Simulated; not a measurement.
## TePtSe (model structure): second-harmonic generation and kin

How strongly does TePtSe (model structure) double the frequency of light? The cell was made here by substitution or stacking, whether or not such a phase is known.

Method: DFT, PBE, plane-wave PAW, default files, scalar-relativistic, independent-particle optical response without local fields.

## 1. The starting structure

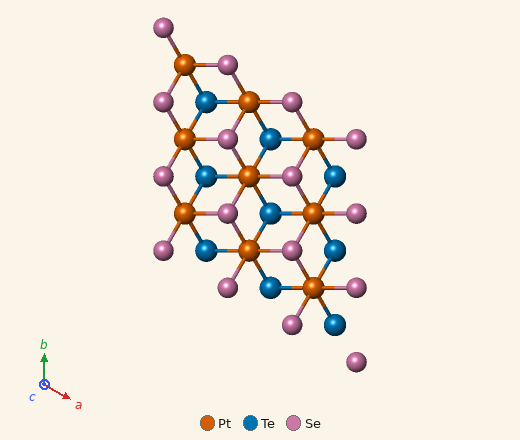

The starting structure, seen from above (platinum orange, tellurium blue, selenium pink). 3×3×1 cells are drawn. Bonds to atoms that aren't drawn are left out. Some periodic images of atoms are drawn too.

The cell holds 3 atoms: 1 Pt, 1 Te and 1 Se. Its edges and angles: a = 3.852 Å, b = 3.852 Å, c = 28.796 Å, α = 90.0°, β = 90.0°, γ = 120.0°. The Te of the upper face replaced by Se in a single layer of Te2Pt. Vacuum lies along c. The height across the vacuum is the one that the program set for its solve, not the one typed.

## 2. Relaxation

Spectra hang on bond lengths, so the cell is first brought to its minimum.

This step: DFT, PBE, plane-wave PAW, default files, scalar-relativistic, relaxation.

Input file input.yaml:

```yaml
crystal:
  lattice:
    - [3.85232524, 0.0, 0.0]
    - [-1.92616262, 3.33621152, 0.0]
    - [0.0, 0.0, 18.6005]
  atoms:
    - { symbol: Pt, position: [0.33333333, 0.66666667, 0.5] }
    - { symbol: Te, position: [0.66666667, 0.33333333, 0.43284462] }
    - { symbol: Se, position: [0.0, 0.0, 0.56715538] }
  periodic: [true, true, false]
kpoints:
  mp_grid: { grid: [8, 8, 1] }
scf:
  occupations: { method: fermi_dirac, width: 0.05 }
hamiltonian:
  xc: pbe
  pseudopotentials: { kind: paw }
output:
  forces: true
  stress: true
relax:
  f_tol: 0.02
  max_steps: 50
  cell: {}
```

Started as:

```console
$ dft run input.yaml --threads 4 --pin off --max-ram 8192MiB --backend cpu --events-out ev --progress --plain --runs-dir out
```

Numbers of over 12 decimals in the logs are rounded to 6 here.

The log of the run:

```text
[...]
F+E_penalty+E_count = -24973.10939101 eV   max|allowed force component| = 4.149e-3 eV/Å   (the final SCF, on the basis selected at the relaxed cell)
  cell:  # Å, volume = 377.8493 Å³
    - [3.892460, 1.4852859394972103e-18, 0]
    - [-1.946230, 3.370969, 0]
    - [0, 0, 28.796495]
  atoms:
    - { symbol: Pt, position: [0.333333, 0.666667, 0.324341] }
    - { symbol: Te, position: [0.666667, 0.333333, 0.275463] }
    - { symbol: Se, position: [2.2805697084690296e-18, 0, 0.369090] }
[key lines of the parts left out:]
SCF converged after 8 iterations
Free energy (F): -24973.109391 eV
Fermi energy:    -4.743969 eV
P = ½ c Tr σ = 0.0114 N/m
```

It took 11 s on 4 threads of Intel Xeon 6975P-C (Granite Rapids), shared host; peak memory 0.74 GiB; 38 s of CPU time.

With the open boundary the program solves in a cell lengthened to 28.8 Å along the normal; volumes below are of that cell.

Step by step:

```
step  energy less that of the first step (eV)  largest force component (eV/Å)  volume (Å³)
   1                                   0.0000                          2.1355       370.10
   2                                  -0.1752                          0.8360       375.55
   3                                  -0.2155                          0.2525       374.99
   4                                  -0.2192                          0.0183       375.43
   5                                  -0.2197                          0.0338       377.24
   6                                  -0.2198                          0.0041       377.85
  7*                                  -0.2201                          0.0041       377.85
```

Relaxation steps marked * repeat the geometry before them on a plane-wave basis chosen anew for their cell, so energy and pressure can jump there.

Forces are held to the 6 operations that the run works with; a distortion that breaks them can't arise in this run.

```
cell as run  before  after  change
      a (Å)   3.852  3.892  +1.0 %
      b (Å)   3.852  3.892  +1.0 %
```

The atoms that moved most (Å, along periodic axes as changes of fractional coordinates times the final cell, across vacuum about the mean position):

```
atom     dx     dy      dz  length
 Te2  0.000  0.000  -0.119   0.119
 Se3  0.000  0.000   0.079   0.079
 Pt1  0.000  0.000   0.040   0.040
```

The relaxed structure:

```
Pt Te Se
1.0
     3.89246    0.00000    0.00000
    -1.94623    3.37097    0.00000
     0.00000    0.00000   28.79649
Pt Te Se
1 1 1
Direct
  0.33333 0.66667 0.32434
  0.66667 0.33333 0.27546
  0.00000 0.00000 0.36909
```

The relaxation ends with a largest force component of 0.0041 eV/Å.

## 3. Ground state and bands

First the ground state: is it a metal or has it a gap?

This step: DFT, PBE, plane-wave PAW, default files, scalar-relativistic, ground state.

Input file input.yaml:

```yaml
crystal:
  lattice:
    - [3.8924600384, 0.0, 0.0]
    - [-1.9462300192, 3.3709692764, 0.0]
    - [0.0, 0.0, 28.7964945828]
  atoms:
    - { symbol: Pt, position: [0.3333333333, 0.6666666667, 0.3243405876] }
    - { symbol: Te, position: [0.6666666667, 0.3333333333, 0.2754630999] }
    - { symbol: Se, position: [0.0, 0.0, 0.3690902839] }
  periodic: [true, true, false]
kpoints:
  mp_grid: { grid: [8, 8, 1] }
  band_path:
    path:
      - [0.0, 0.0, 0.0]
      - [0.5, 0.0, 0.0]
      - [0.33333333, 0.33333333, 0.0]
      - [0.0, 0.0, 0.0]
    npoints: 20
scf:
  occupations: { method: fermi_dirac, width: 0.05 }
  n_extra_bands: 7
hamiltonian:
  xc: pbe
  pseudopotentials: { kind: paw }
output:
  forces: true
  stress: true
  populations: true
  write_bands: true
```

The log of the run:

```text
[...]
Crystal: 3 atoms, lattice volume = 377.849 Å³
Basis set: ecut = 420 eV, 7441 PW (Γ), exchange–correlation on 54×54×400 points (8 copies of the dense FFT grid, shifted against one another)
Bands: 32, of which v1, the nominal top of the filled ones, is band 25 counted from 1 (24 counted from 0)
[...]
k-points: 10 of 64 (time reversal used)
[...]
SCF 1 converged in 8 iterations: F = -24973.109391 eV  dr2 = 1.23e-8
[...]
SCF converged after 8 iterations
Free energy (F): -24973.109391 eV
[...]
Fermi energy:    -4.743954 eV
[...]
```

Wall time 5.7 s (4 threads); peak memory 0.96 GiB; 21 s of CPU time.

Numbers from this step:

| Quantity | Value |
| --- | --- |
| free energy | -24973.1094 eV |
| Fermi energy | -4.744 eV |
| gap by band count | 1.053 eV |
| electrons | 50 |
| symmetry operations | 6 |
| gap on the path | 1.032 eV |
| least direct gap on the path | 1.207 eV |

There is a gap, 1.03 eV on the path.

## 4. Spectrum

The spectrum is a sum over vertical transitions between filled and empty bands at the fixed density, so many empty bands are needed.

This step: DFT, PBE, plane-wave PAW, default files, scalar-relativistic, independent-particle optical response without local fields.

input.yaml, the sections that differ from step 3:

```yaml
kpoints:
  mp_grid: { grid: [8, 8, 1] }
scf:
  occupations: { method: fixed }
output:
  optics:
    e_range: [0, 12]
    de: 0.05
    sigma: 0.1
    nscf_kmesh: { grid: [15, 15, 1] }
    bands: { spectra_wanted_up_to: 12 }
# crystal, hamiltonian: as in step 3
```

The log of the run:

```text
[...]
Crystal: 3 atoms, lattice volume = 377.849 Å³
Basis set: ecut = 420 eV, 7441 PW (Γ)
Bands: 30, of which v1, the nominal top of the filled ones, is band 25 counted from 1 (24 counted from 0)
Symmetry: 6 space group operations
[...]
k-points: 10 of 64 (time reversal used)
[...]
SCF iter   1: F=—  HF=-24973.113072 eV  |F-HF|=—  |Δ(HF+E_count)|=         —  Δρ=1.49e-3  dr2=1.34e-2  ethr=1.77e-3  ⟨swp⟩=7.6  Hψ=1451  notcnv=0  defer=30
[...]
SCF iter  13: F=-24973.109382 eV  HF=-24973.109382 eV  |F-HF|=1.42e-10  |Δ(HF+E_count)|=  6.55e-11  Δρ=1.13e-8  dr2=5.27e-12  ethr=1.00e-12  ⟨swp⟩=2.2  Hψ=552  notcnv=0
SCF 1 converged in 13 iterations: F = -24973.109382 eV  dr2 = 5.27e-12
[...]
NSCF: frozen V_eff on 27 k-points
[...]
output.optics: what the bands over the 71 summed would add to eps1, eps2 and the energy-loss function is held between a lower and an upper bound (9 Lanczos steps). eps1, eps2 and their loss function (loss_summed_bands) are given on every row as the summed bands alone make them. Along an axis, on a row where the two bounds hold the loss function to about 1 % of the greater of itself and 0.5 % of |1/eps|, its cell (loss_completed) is given, with the completed eps1 and eps2 that it is formed of (a cell that is left empty reads nan in the table and null in the record). The two bounds hold it so along every axis on all 241 rows up to 12.000 eV. [rest of the remark cut]
SCF converged after 13 iterations
Free energy (F): -24973.109382 eV
[...]
Internal energy: -24973.109382 eV  (E = F + TS)
E sigma→0 (E₀):  -24973.109382 eV
Fermi energy:    -5.247972 eV
[...]
--- Band table (eV; the first three rows and the last of 10) ---
  k-point 0: bands = [... 21 lower, -6.8714, -5.7737, -5.2480, -5.2480, -2.5636, -2.5636, -1.3869 (-1.3872°), -0.3771, ... 1 higher]
  k-point 1: bands = [... 21 lower, -7.1984, -5.6985, -5.4234, -5.3348, -3.5169, -2.7866, -0.9407 (-0.9418°), -0.0541, ... 1 higher]
  k-point 2: bands = [... 21 lower, -7.6634, -6.1815, -5.7878, -5.5242, -4.1945, -2.9757, -0.5656 (-0.5656°), -0.1861, ... 1 higher]
  k-point 9: bands = [... 21 lower, -8.0246, -7.5024, -6.6582, -6.4020, -4.1287, -3.4038, -0.2993, 1.5810, ... 1 higher]
  ° read free of the cell's end (the report's vacuum.weakly_bound_levels)
```

It took 33 s on 4 threads; peak memory 1.5 GiB; 2.1 min of CPU time.

Read-outs, printed or worked out from the files:

| Item | Value |
| --- | --- |
| static polarisability along x | 10.63 Å |
| onset (0.5 % absorbance, or the direct gap if higher) | 1.222 eV |
| strongest absorbance peak | 5.610 eV |
| peak absorbance | 20.01 % |
| least direct gap on the mesh | 1.222 eV |
| bands summed | 71 |
| spectra valid up to | 17.97 eV |
| program's estimate of the k-sum error in Im epsilon | 0.11 % |
| electrons in the f-sum | 22.03 |

The absorbance of the free sheet, E ∥ x or y has structure finer than the step of the table below, so its rows give means over 0.5 eV, whole bins alone (the curve runs from 0 to 12 eV). Peaks (eV: height): 1.50: 16.9, 2.60: 16.1, 5.60: 20.0, 10.95: 12.8.

The absorbance of the free sheet, E ∥ x or y by photon energy; means over each step:

```
photon energy (eV)  absorbance of the free sheet, E ∥ x or y (%)
               0.5                                             0
               1.0                                          1.62
               1.5                                          14.5
               2.0                                          12.1
               2.5                                          13.0
               3.0                                          10.3
               3.5                                          9.22
               4.0                                          6.51
               4.5                                          6.07
               5.0                                          9.87
               5.5                                          17.2
               6.0                                          14.5
               6.5                                          11.0
               7.0                                          5.59
               7.5                                          5.31
               8.0                                          5.02
               8.5                                          5.70
               9.0                                          7.83
               9.5                                          7.06
              10.0                                          8.61
              10.5                                          9.91
              11.0                                          10.5
              11.5                                          9.38
```

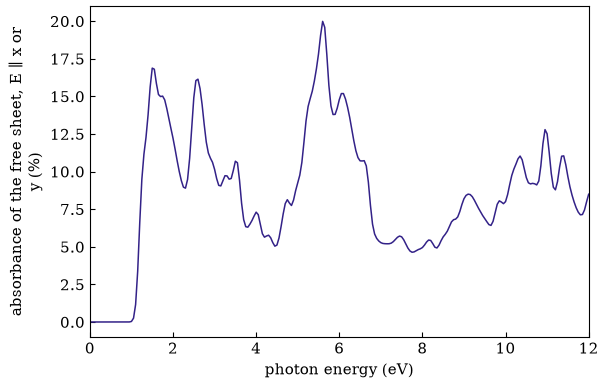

Absorbance of the free sheet, E ∥ x or y against photon energy.

## 5. Second-order susceptibility

The static χ(2) follows from first-order wave functions by the 2n+1 theorem, local fields included.

This step: DFT, PBE, plane-wave PAW, default files, scalar-relativistic, static second-order response by perturbation theory.

Edit input.yaml of step 4 so:

```diff
@@ -17,8 +17,3 @@
   pseudopotentials: { kind: paw }
-output:
-  optics:
-    e_range: [0, 12]
-    de: 0.05
-    sigma: 0.1
-    nscf_kmesh: { grid: [15, 15, 1] }
-    bands: { spectra_wanted_up_to: 12 }
+dielectric:
+  raman: true
```

The log of the run:

```text
[...]
Crystal: 3 atoms, lattice volume = 377.849 Å³
Basis set: ecut = 420 eV, 7441 PW (Γ), exchange–correlation on 54×54×400 points (8 copies of the dense FFT grid, shifted against one another)
Bands: 30, of which v1, the nominal top of the filled ones, is band 25 counted from 1 (24 counted from 0)
[...]
k-points: 21 of 64 (irreducible under 2 space group operations, time reversal used)
[...]
SCF 1 converged in 10 iterations: F = -24973.109390 eV  dr2 = 3.89e-11
[...]
DFPT response loops at Γ: preconditioner auto → none (the input reference at scf.mixing.eps_inf says where Resta's filter doesn't serve); β = 0.50; Broyden in place of MSR1
[...]
Bands: 26, of which v1, the nominal top of the filled ones, is band 25 counted from 1 (24 counted from 0)
k-points: 105 of 392 (irreducible under 2 space group operations, time reversal used)
[...]
SCF 1 converged in 8 iterations: F = -24973.091392 eV  dr2 = 3.75e-11
[...]
SCF converged after 10 iterations
Free energy (F): -24973.109390 eV
[...]
Fermi energy:    -5.248020 eV
[...]
ε∞ (high-frequency dielectric tensor):
[...]
α∞ (the layer's polarisability for a field applied outside it; Å, Gaussian; ε∞ is over the cell's 28.796 Å):
[...]
solved inside a basis spanned on kpoints, on 14×14×2 k-points: ε∞ is read to err by 2.2e-2, Z* by 2.0e-2 e (field_mesh: kpoints solves on kpoints); Z* is corrected for what the basis lacks
[...]
```

Elapsed: 8.2 min, on 4 threads; peak memory 3 GiB; 28 min of CPU time.

This step gave:

```
largest chi(2) component at low energy : 169.6 nm pm/V
```

Static second-order susceptibility; symmetry ties some of these components together, cell value times cell height. Chi2, by row:

```
component  χ(2) (nm·pm/V)
      xxy           169.6
      xxz           15.91
      yyy          -169.6
      yyz           15.91
```

## 6. Results

```json
{
 "gap on the path": "1.03 eV",
 "least direct gap on the path": "1.21 eV",
 "static polarisability along x": "10.6 Å",
 "onset (0.5 % absorbance, or the direct gap if higher)": "1.22 eV",
 "strongest absorbance peak": "5.61 eV",
 "peak absorbance": "20.0 %",
 "largest chi(2) component at low energy (second-order susceptibility)": "170 nm pm/V"
}
```

What this shows: The largest component at low energy is 170 nm pm/V. In the base spectrum excitons and phonon-assisted transitions are missing, and so are local fields; PBE gaps are as a rule too small, which pulls the onset down and the polarisability up. In the base run ε includes the program's bounded estimate of what the bands above those summed add. Spin-orbit coupling is left out although heavy atoms are present. In the base run the cell is 28.8 Å high, and the in-plane polarisability is (ε − 1) times that height over 4π; a run in another cell uses its own height.

[Logs are printed without paths, hosts, clocks, repeated set-up lines and the standing remarks that a program may print on its own settings, such as how far it seeks lower states.]

[Hosts, paths, dates, database ids (printed as entryN), source tags and the programs' standing remarks are cut or masked in the printed files.]
